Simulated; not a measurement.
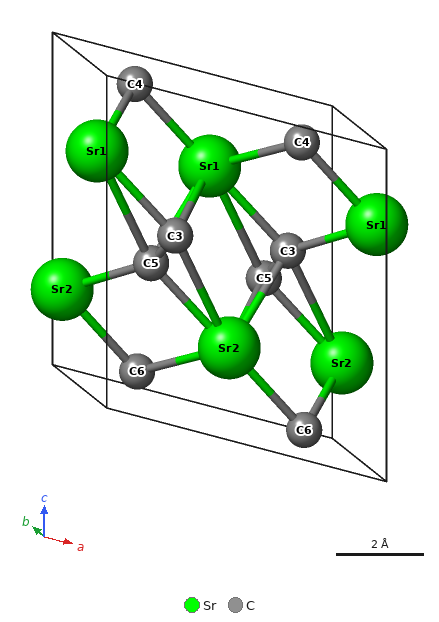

The input geometry (ball-and-stick view of the cell 2 times as large as that of the calculation, set on its symmetry axes, seen slightly off an axis; atoms are numbered from 1 in the order of the input).

Geometry relaxation, with input and output: SrC2 (part 1 of 2)

- system: SrC2 (6 atoms in the cell)
- method: DFT, PBE, plane waves, PAW, no spin polarisation

The structure derives from an entry of the Crystallography Open Database. Figures and captions count atoms from 1; the log counts them from 0 in places.

Input
```yaml
crystal:
  lattice:
    - [3.5458487375, -2.2076117199, 0.0]
    - [3.5458487375, 2.2076117199, 0.0]
    - [-2.4670031068, 0.0, 7.5041123539]
  atoms:
    - { symbol: Sr, position: [0.820612029, 0.179387971, 0.75] }
    - { symbol: Sr, position: [0.179387971, 0.820612029, 0.25] }
    - { symbol: C, position: [0.123617966, 0.4236135254, 0.5597864778] }
    - { symbol: C, position: [0.5763864746, 0.876382034, 0.9402135222] }
    - { symbol: C, position: [0.876382034, 0.5763864746, 0.4402135222] }
    - { symbol: C, position: [0.4236135254, 0.123617966, 0.0597864778] }
basis:
  ecutwfc: 420
kpoints:
  mp_grid: { grid: [4, 4, 2], shift: [0.5, 0.5, 0.5] }
hamiltonian:
  xc: pbe
scf:
  occupations: { method: gaussian, width: 0.02 }
output:
  forces: true
  eigenvalues: true
  stress: true
relax:
  adjacent_minimum: "off"
  f_tol: 0.001
  max_steps: 80
  cell: { stress_tol: 0.05 }
  max_displacement: 0.3
```

Launch command:
```bash
dft run input.yaml --threads 1 --pin off --max-ram 2560MiB --backend cpu --events-out ev --progress --plain --runs-dir out
```

Log
```
The last accepted step is kept in [file] (removed where the run ends without a failure and the disk answers)
Engine: dft, aarch64-unknown-linux-gnu
Pseudopotentials: kind: paw
Pseudopotential: Sr, paw, valence charge 10, recommended cutoff 420 eV (normal), Sr.paw
Pseudopotential: C, paw, valence charge 4, recommended cutoff 420 eV (normal), C.paw
Functional definition: PBE
  parameter kappa = 0.804
  parameter beta = 0.06672455060314922
  exchange = pbe_x(kappa = kappa, mu = beta*pi^2/3)
  correlation = pbe_c(beta = beta)
Crystal: 6 atoms, lattice volume = 117.482 Å³
Basis set: ecut = 420 eV, 2297 PW (Γ), exchange–correlation on 60×60×108 points (8 copies of the dense FFT grid, shifted against one another)
Bands: 24, of which v1, the nominal top of the filled ones, is band 18 counted from 1 (17 counted from 0)
Symmetry: 4 space group operations
Space group: C2/c (ITA 15), of the structure as read, at distance tolerance 4.9e-5 Å
k-points: 10 of 32
Non-local potential: Sr, projectors of the file, l = 0: 3, l = 1: 2, l = 2: 2
Non-local potential: C, projectors of the file, l = 0: 2, l = 1: 2, l = 2: 1
PAW form: soft (Blöchl's): semilocal exchange-correlation on the pseudo side does not see the compensation charge
PAW one-centre angular grid: Sr, 110 points (default); XC on 64 Gauss nodes
PAW one-centre angular grid: C, 110 points (default); XC on 64 Gauss nodes
Initial density: superposition of atomic densities (neutral atoms: chi_scale 0, normalization atom), corrected by the library's trained network
Initial wavefunctions: pseudopotential atomic-orbital guess
Functional: x = pbe(κ = 0.804, μ = 0.2195149727645171), c = pbe(β = 0.06672455060314922)
SCF iter   1: F=—  HF=-8092.140666 eV  |F-HF|=—  |Δ(HF+E_count)|=         —  Δρ=1.87e-3  dr2=4.89e-3  ethr=1.77e-3  ⟨swp⟩=9.4  Hψ=1579  notcnv=0
preconditioner: auto → Resta (q_TF=auto, 2.240 Å⁻¹)  ε∞=3.2  [insulator: Δε(μ)=2.547 eV  Ē_g=13.146 eV  σ=0.020 eV  W_gap=1.00  n_scr=26 (ndim 8)  ℏωp=19.4 eV  f_vac=0.000  D(μ)=0.00/eV (n_scr^D=0)  ε∞_Penn≈3.2]
SCF iter   2: F=—  HF=-8092.147355 eV  |F-HF|=—  |Δ(HF+E_count)|=   6.69e-3  Δρ=9.35e-4  dr2=7.34e-4  ethr=1.36e-5  ⟨swp⟩=3.6  Hψ=661  notcnv=0  defer=18
SCF iter   3: F=—  HF=-8092.149051 eV  |F-HF|=—  |Δ(HF+E_count)|=   1.70e-3  Δρ=4.13e-4  dr2=1.77e-4  ethr=2.04e-6  ⟨swp⟩=2.0  Hψ=290  notcnv=0  defer=18
SCF iter   4: F=—  HF=-8092.149393 eV  |F-HF|=—  |Δ(HF+E_count)|=   3.42e-4  Δρ=5.84e-5  dr2=5.84e-6  ethr=4.91e-7  ⟨swp⟩=2.5  Hψ=346  notcnv=0  defer=18
SCF iter   5: F=—  HF=-8092.149394 eV  |F-HF|=—  |Δ(HF+E_count)|=   4.04e-7  Δρ=1.38e-5  dr2=2.48e-7  ethr=1.62e-8  ⟨swp⟩=2.0  Hψ=379  notcnv=0  defer=18
SCF iter   6: F=-8092.149394 eV  HF=-8092.149394 eV  |F-HF|=1.33e-8  |Δ(HF+E_count)|=   2.97e-7  Δρ=2.83e-6  dr2=9.78e-9  ethr=2.78e-10  ⟨swp⟩=12.6  Hψ=1474  notcnv=0
SCF 1 converged in 6 iterations: F = -8092.149394 eV  dr2 = 9.78e-9
  greatest PAW one-centre occupation: 0.987 electrons in one spin orbital (limit 2), on the Sr atom at site 1 (counted from 0), in its partial waves of l = 0
relax step   1: F+E_penalty+E_count = -8092.14939401 eV  Δ(F+E_penalty+E_count) = +0.000e0 eV  max|allowed force component| = 8.132e-3 eV/Å  Δτ_max = 0.0000 Å  P = -0.100 GPa  Ω = 117.482 Å³  (6 SCF iters, dr2 threshold 1.00e-7 eV, accepted)
Crystal: 6 atoms, lattice volume = 116.799 Å³
Basis set: ecut = 420 eV, 2289 PW (Γ), exchange–correlation on 60×60×108 points (8 copies of the dense FFT grid, shifted against one another)
Initial density: handed on by an earlier stage of this run
Initial wavefunctions: those handed on with the density
iter 1 solved again at ethr=1.09e-5 eV; its pass at ethr=3.10e-3 eV (dr2=3.94e-3 eV) is discarded
SCF iter   1: F=—  HF=-8092.150441 eV  |F-HF|=—  |Δ(HF+E_count)|=         —  Δρ=2.34e-3  dr2=3.65e-3  ethr=1.09e-5  ⟨swp⟩=2.9  Hψ=1548  notcnv=0
preconditioner: auto → Resta (q_TF=auto, 2.242 Å⁻¹)  ε∞=3.2  [insulator: Δε(μ)=2.535 eV  Ē_g=13.149 eV  σ=0.020 eV  W_gap=1.00  n_scr=26 (ndim 8)  ℏωp=19.4 eV  f_vac=0.000  D(μ)=0.00/eV (n_scr^D=0)  ε∞_Penn≈3.2]
SCF iter   2: F=—  HF=-8092.149765 eV  |F-HF|=—  |Δ(HF+E_count)|=   6.77e-4  Δρ=1.12e-3  dr2=8.47e-4  ethr=1.01e-5  ⟨swp⟩=1.0  Hψ=240  notcnv=0
SCF iter   3: F=—  HF=-8092.149636 eV  |F-HF|=—  |Δ(HF+E_count)|=   1.29e-4  Δρ=1.12e-4  dr2=1.37e-5  ethr=2.35e-6  ⟨swp⟩=2.3  Hψ=331  notcnv=0
SCF iter   4: F=—  HF=-8092.149649 eV  |F-HF|=—  |Δ(HF+E_count)|=   1.34e-5  Δρ=2.83e-5  dr2=1.15e-6  ethr=3.79e-8  ⟨swp⟩=2.8  Hψ=420  notcnv=0
SCF iter   5: F=—  HF=-8092.149650 eV  |F-HF|=—  |Δ(HF+E_count)|=   7.82e-7  Δρ=7.28e-6  dr2=8.49e-8  ethr=3.19e-9  ⟨swp⟩=2.2  Hψ=359  notcnv=0
SCF iter   6: F=-8092.149650 eV  HF=-8092.149650 eV  |F-HF|=1.68e-9  |Δ(HF+E_count)|=   5.34e-8  Δρ=2.22e-6  dr2=3.88e-9  ethr=1.91e-10  ⟨swp⟩=7.1  Hψ=1191  notcnv=0
SCF 2 converged in 6 iterations: F = -8092.149650 eV  dr2 = 3.88e-9
relax step   2: F+E_penalty+E_count = -8092.14964972 eV  Δ(F+E_penalty+E_count) = -2.557e-4 eV  max|allowed force component| = 4.232e-2 eV/Å  Δτ_max = 0.0126 Å  P = +0.145 GPa  Ω = 116.799 Å³  energy of the carried Pulay correction = +7.221e-4 eV  (6 SCF iters, dr2 threshold 6.88e-8 eV, rejected (line search))
Crystal: 6 atoms, lattice volume = 117.249 Å³
iter 1 solved again at ethr=5.86e-6 eV; its pass at ethr=3.10e-3 eV (dr2=2.11e-3 eV) is discarded
SCF iter   1: F=—  HF=-8092.150270 eV  |F-HF|=—  |Δ(HF+E_count)|=         —  Δρ=1.72e-3  dr2=1.95e-3  ethr=5.86e-6  ⟨swp⟩=3.3  Hψ=1519  notcnv=0
preconditioner: auto → Resta (q_TF=auto, 2.241 Å⁻¹)  ε∞=3.2  [insulator: Δε(μ)=2.529 eV  Ē_g=13.146 eV  σ=0.020 eV  W_gap=1.00  n_scr=26 (ndim 8)  ℏωp=19.4 eV  f_vac=0.001  D(μ)=0.00/eV (n_scr^D=0)  ε∞_Penn≈3.2]
SCF iter   2: F=—  HF=-8092.149921 eV  |F-HF|=—  |Δ(HF+E_count)|=   3.49e-4  Δρ=8.15e-4  dr2=4.34e-4  ethr=5.43e-6  ⟨swp⟩=1.0  Hψ=240  notcnv=0
SCF iter   3: F=—  HF=-8092.149851 eV  |F-HF|=—  |Δ(HF+E_count)|=   7.03e-5  Δρ=8.35e-5  dr2=9.90e-6  ethr=1.21e-6  ⟨swp⟩=2.3  Hψ=329  notcnv=0
SCF iter   4: F=—  HF=-8092.149859 eV  |F-HF|=—  |Δ(HF+E_count)|=   8.91e-6  Δρ=2.81e-5  dr2=8.72e-7  ethr=2.75e-8  ⟨swp⟩=2.1  Hψ=353  notcnv=0
SCF iter   5: F=—  HF=-8092.149855 eV  |F-HF|=—  |Δ(HF+E_count)|=   4.28e-6  Δρ=8.69e-6  dr2=1.05e-7  ethr=2.42e-9  ⟨swp⟩=2.0  Hψ=356  notcnv=0
SCF iter   6: F=—  HF=-8092.149855 eV  |F-HF|=—  |Δ(HF+E_count)|=   2.85e-8  Δρ=1.62e-6  dr2=1.78e-9  ethr=2.92e-10  ⟨swp⟩=2.3  Hψ=359  notcnv=0
SCF iter   7: F=—  HF=-8092.149855 eV  |F-HF|=—  |Δ(HF+E_count)|=   4.21e-9  Δρ=2.88e-7  dr2=8.59e-11  ethr=4.95e-12  ⟨swp⟩=2.0  Hψ=400  notcnv=0
SCF iter   8: F=-8092.149855 eV  HF=-8092.149855 eV  |F-HF|=1.00e-11  |Δ(HF+E_count)|=  1.04e-10  Δρ=7.80e-8  dr2=5.11e-12  ethr=1.00e-12  ⟨swp⟩=5.5  Hψ=974  notcnv=0
SCF 3 converged in 8 iterations: F = -8092.149855 eV  dr2 = 5.11e-12
relax step   3: F+E_penalty+E_count = -8092.14985522 eV  Δ(F+E_penalty+E_count) = -4.612e-4 eV  max|allowed force component| = 3.352e-3 eV/Å  Δτ_max = 0.0032 Å  P = -0.006 GPa  Ω = 117.249 Å³  energy of the carried Pulay correction = +2.454e-4 eV  (8 SCF iters, accepted)
Crystal: 6 atoms, lattice volume = 117.183 Å³
iter 1 solved again at ethr=6.30e-7 eV; its pass at ethr=3.10e-3 eV (dr2=2.27e-4 eV) is discarded
SCF iter   1: F=—  HF=-8092.150044 eV  |F-HF|=—  |Δ(HF+E_count)|=         —  Δρ=5.61e-4  dr2=2.04e-4  ethr=6.30e-7  ⟨swp⟩=3.3  Hψ=1638  notcnv=0
preconditioner: auto → Resta (q_TF=auto, 2.241 Å⁻¹)  ε∞=3.2  [insulator: Δε(μ)=2.534 eV  Ē_g=13.147 eV  σ=0.020 eV  W_gap=1.00  n_scr=26 (ndim 8)  ℏωp=19.4 eV  f_vac=0.000  D(μ)=0.00/eV (n_scr^D=0)  ε∞_Penn≈3.2]
SCF iter   2: F=—  HF=-8092.150009 eV  |F-HF|=—  |Δ(HF+E_count)|=   3.53e-5  Δρ=2.64e-4  dr2=4.37e-5  ethr=5.67e-7  ⟨swp⟩=1.0  Hψ=240  notcnv=0
SCF iter   3: F=—  HF=-8092.150001 eV  |F-HF|=—  |Δ(HF+E_count)|=   7.69e-6  Δρ=2.59e-5  dr2=9.20e-7  ethr=1.21e-7  ⟨swp⟩=2.0  Hψ=319  notcnv=0
SCF iter   4: F=—  HF=-8092.149992 eV  |F-HF|=—  |Δ(HF+E_count)|=   9.44e-6  Δρ=8.64e-6  dr2=8.21e-8  ethr=2.56e-9  ⟨swp⟩=2.2  Hψ=336  notcnv=0
SCF iter   5: F=—  HF=-8092.149992 eV  |F-HF|=—  |Δ(HF+E_count)|=   4.16e-8  Δρ=3.21e-6  dr2=1.36e-8  ethr=2.28e-10  ⟨swp⟩=2.0  Hψ=340  notcnv=0
SCF iter   6: F=-8092.149992 eV  HF=-8092.149992 eV  |F-HF|=3.45e-10  |Δ(HF+E_count)|=   3.96e-9  Δρ=5.37e-7  dr2=1.88e-10  ethr=1.95e-12  ⟨swp⟩=4.7  Hψ=1144  notcnv=0
SCF 4 converged in 6 iterations: F = -8092.149992 eV  dr2 = 1.88e-10
relax step   4: F+E_penalty+E_count = -8092.14999168 eV  Δ(F+E_penalty+E_count) = -1.365e-4 eV  max|allowed force component| = 4.891e-3 eV/Å  Δτ_max = 0.0027 Å  P = +0.022 GPa  Ω = 117.183 Å³  energy of the carried Pulay correction = +3.152e-4 eV  (6 SCF iters, dr2 threshold 7.02e-10 eV, accepted)
Crystal: 6 atoms, lattice volume = 117.219 Å³
iter 1 solved again at ethr=2.80e-7 eV; its pass at ethr=3.10e-3 eV (dr2=1.01e-4 eV) is discarded
SCF iter   1: F=—  HF=-8092.149995 eV  |F-HF|=—  |Δ(HF+E_count)|=         —  Δρ=3.59e-4  dr2=9.03e-5  ethr=2.80e-7  ⟨swp⟩=3.4  Hψ=1680  notcnv=0
preconditioner: auto → Resta (q_TF=auto, 2.241 Å⁻¹)  ε∞=3.2  [insulator: Δε(μ)=2.535 eV  Ē_g=13.146 eV  σ=0.020 eV  W_gap=1.00  n_scr=26 (ndim 8)  ℏωp=19.4 eV  f_vac=0.000  D(μ)=0.00/eV (n_scr^D=0)  ε∞_Penn≈3.2]
SCF iter   2: F=—  HF=-8092.149980 eV  |F-HF|=—  |Δ(HF+E_count)|=   1.45e-5  Δρ=1.70e-4  dr2=1.94e-5  ethr=2.51e-7  ⟨swp⟩=1.2  Hψ=256  notcnv=0
SCF iter   3: F=—  HF=-8092.149978 eV  |F-HF|=—  |Δ(HF+E_count)|=   2.72e-6  Δρ=1.58e-5  dr2=3.13e-7  ethr=5.39e-8  ⟨swp⟩=2.1  Hψ=372  notcnv=0
SCF iter   4: F=—  HF=-8092.149978 eV  |F-HF|=—  |Δ(HF+E_count)|=   2.90e-7  Δρ=4.52e-6  dr2=1.72e-8  ethr=8.69e-10  ⟨swp⟩=2.0  Hψ=389  notcnv=0
SCF iter   5: F=-8092.149978 eV  HF=-8092.149978 eV  |F-HF|=5.09e-11  |Δ(HF+E_count)|=   1.03e-8  Δρ=9.80e-7  dr2=1.31e-9  ethr=4.15e-12  ⟨swp⟩=6.8  Hψ=1131  notcnv=0
SCF 5 converged in 5 iterations: F = -8092.149978 eV  dr2 = 1.31e-9
relax step   5: F+E_penalty+E_count = -8092.14997783 eV  Δ(F+E_penalty+E_count) = +1.385e-5 eV  max|allowed force component| = 7.128e-3 eV/Å  Δτ_max = 0.0020 Å  P = +0.009 GPa  Ω = 117.219 Å³  energy of the carried Pulay correction = +2.778e-4 eV  (5 SCF iters, dr2 threshold 1.49e-9 eV, accepted)
Crystal: 6 atoms, lattice volume = 117.247 Å³
iter 1 solved again at ethr=6.18e-7 eV; its pass at ethr=3.10e-3 eV (dr2=2.22e-4 eV) is discarded
SCF iter   1: F=—  HF=-8092.150026 eV  |F-HF|=—  |Δ(HF+E_count)|=         —  Δρ=5.69e-4  dr2=1.96e-4  ethr=6.18e-7  ⟨swp⟩=3.7  Hψ=1667  notcnv=0
preconditioner: auto → Resta (q_TF=auto, 2.241 Å⁻¹)  ε∞=3.2  [insulator: Δε(μ)=2.539 eV  Ē_g=13.145 eV  σ=0.020 eV  W_gap=1.00  n_scr=26 (ndim 8)  ℏωp=19.4 eV  f_vac=0.000  D(μ)=0.00/eV (n_scr^D=0)  ε∞_Penn≈3.2]
SCF iter   2: F=—  HF=-8092.149994 eV  |F-HF|=—  |Δ(HF+E_count)|=   3.13e-5  Δρ=2.72e-4  dr2=4.32e-5  ethr=5.44e-7  ⟨swp⟩=1.0  Hψ=240  notcnv=0
SCF iter   3: F=—  HF=-8092.149989 eV  |F-HF|=—  |Δ(HF+E_count)|=   5.66e-6  Δρ=2.45e-5  dr2=7.53e-7  ethr=1.20e-7  ⟨swp⟩=2.0  Hψ=314  notcnv=0
SCF iter   4: F=—  HF=-8092.149988 eV  |F-HF|=—  |Δ(HF+E_count)|=   1.25e-6  Δρ=7.74e-6  dr2=6.52e-8  ethr=2.09e-9  ⟨swp⟩=2.6  Hψ=373  notcnv=0
SCF iter   5: F=—  HF=-8092.149988 eV  |F-HF|=—  |Δ(HF+E_count)|=   3.90e-8  Δρ=2.86e-6  dr2=1.14e-8  ethr=1.81e-10  ⟨swp⟩=2.1  Hψ=338  notcnv=0
SCF iter   6: F=-8092.149988 eV  HF=-8092.149988 eV  |F-HF|=3.12e-10  |Δ(HF+E_count)|=   1.10e-9  Δρ=5.45e-7  dr2=1.94e-10  ethr=8.82e-12  ⟨swp⟩=6.8  Hψ=1056  notcnv=0
SCF 6 converged in 6 iterations: F = -8092.149988 eV  dr2 = 1.94e-10
relax step   6: F+E_penalty+E_count = -8092.14998762 eV  Δ(F+E_penalty+E_count) = -9.787e-6 eV  max|allowed force component| = 2.562e-3 eV/Å  Δτ_max = 0.0029 Å  P = +0.005 GPa  Ω = 117.247 Å³  energy of the carried Pulay correction = +2.480e-4 eV  (6 SCF iters, dr2 threshold 3.18e-9 eV, accepted)
Crystal: 6 atoms, lattice volume = 117.278 Å³
Basis set: ecut = 420 eV, 2293 PW (Γ), exchange–correlation on 60×60×108 points (8 copies of the dense FFT grid, shifted against one another)
iter 1 solved again at ethr=7.05e-8 eV; its pass at ethr=3.10e-3 eV (dr2=2.54e-5 eV) is discarded
SCF iter   1: F=—  HF=-8092.149970 eV  |F-HF|=—  |Δ(HF+E_count)|=         —  Δρ=1.75e-4  dr2=2.19e-5  ethr=7.05e-8  ⟨swp⟩=3.5  Hψ=1631  notcnv=0
SCF iter   2: F=—  HF=-8092.149970 eV  |F-HF|=—  |Δ(HF+E_count)|=   1.39e-7  Δρ=8.37e-5  dr2=4.81e-6  ethr=6.10e-8  ⟨swp⟩=1.1  Hψ=241  notcnv=0
SCF iter   3: F=—  HF=-8092.149968 eV  |F-HF|=—  |Δ(HF+E_count)|=   1.76e-6  Δρ=7.64e-6  dr2=7.80e-8  ethr=1.34e-8  ⟨swp⟩=2.1  Hψ=337  notcnv=0
SCF iter   4: F=—  HF=-8092.149967 eV  |F-HF|=—  |Δ(HF+E_count)|=   1.36e-6  Δρ=2.76e-6  dr2=6.48e-9  ethr=2.17e-10  ⟨swp⟩=2.0  Hψ=400  notcnv=0
SCF iter   5: F=—  HF=-8092.149967 eV  |F-HF|=—  |Δ(HF+E_count)|=   2.63e-9  Δρ=8.34e-7  dr2=9.60e-10  ethr=1.80e-11  ⟨swp⟩=3.0  Hψ=414  notcnv=0
SCF iter   6: F=-8092.149967 eV  HF=-8092.149967 eV  |F-HF|=2.46e-11  |Δ(HF+E_count)|=  1.73e-10  Δρ=2.20e-7  dr2=3.56e-11  ethr=1.14e-12  ⟨swp⟩=5.0  Hψ=886  notcnv=0
SCF 7 converged in 6 iterations: F = -8092.149967 eV  dr2 = 3.56e-11
relax step   7: F+E_penalty+E_count = -8092.14996690 eV  Δ(F+E_penalty+E_count) = +2.071e-5 eV  max|allowed force component| = 2.452e-4 eV/Å  Δτ_max = 0.0009 Å  P = -0.000 GPa  Ω = 117.278 Å³  energy of the carried Pulay correction = +2.150e-4 eV  (6 SCF iters, dr2 threshold 4.10e-10 eV, accepted)
Initial wavefunctions: pseudopotential atomic-orbital guess (no wavefunctions were taken with the density)
iter 1 solved again at ethr=1.07e-6 eV; its pass at ethr=3.10e-3 eV (dr2=3.85e-4 eV) is discarded
SCF iter   1: F=—  HF=-8092.149852 eV  |F-HF|=—  |Δ(HF+E_count)|=         —  Δρ=1.72e-5  dr2=3.67e-8  ethr=1.07e-6  ⟨swp⟩=3.8  Hψ=2351  notcnv=0
eigensolver tolerance schedule: the retry pair's looser diagonalisation over-reported the residual by 10507.36 of it (diagonalisation noise at an unbounded share of the residual, at the tolerance the schedule requests for it); recorded, not acted on — ethr = c·dr2/N_el stays at c = 1.0e-1
SCF iter   2: F=—  HF=-8092.149856 eV  |F-HF|=—  |Δ(HF+E_count)|=   4.38e-6  Δρ=8.96e-6  dr2=1.00e-8  ethr=1.02e-10  ⟨swp⟩=3.8  Hψ=665  notcnv=0
SCF iter   3: F=—  HF=-8092.149856 eV  |F-HF|=—  |Δ(HF+E_count)|=   9.24e-8  Δρ=3.06e-6  dr2=1.12e-9  ethr=2.78e-11  ⟨swp⟩=2.0  Hψ=340  notcnv=0
SCF iter   4: F=-8092.149856 eV  HF=-8092.149856 eV  |F-HF|=2.73e-12  |Δ(HF+E_count)|=   1.25e-8  Δρ=1.93e-7  dr2=2.54e-11  ethr=1.00e-12  ⟨swp⟩=4.8  Hψ=1228  notcnv=0
SCF 8 converged in 4 iterations: F = -8092.149856 eV  dr2 = 2.54e-11
relax step   8: F+E_penalty+E_count = -8092.14985604 eV  Δ(F+E_penalty+E_count) = +1.109e-4 eV  max|allowed force component| = 2.106e-4 eV/Å  Δτ_max = 0.0000 Å  P = -0.003 GPa  Ω = 117.278 Å³  stress off target by 1.30e-2 GPa  SCF on the basis re-selected at this cell (its energy is not comparable with the rows above)  (4 SCF iters)
```

Cost: the run behind this (6 atoms in its input) took 17 s of wall time on one thread of Arm Neoverse V1, with a peak memory of 0.34 GiB. The host was shared, and the program was a development build.
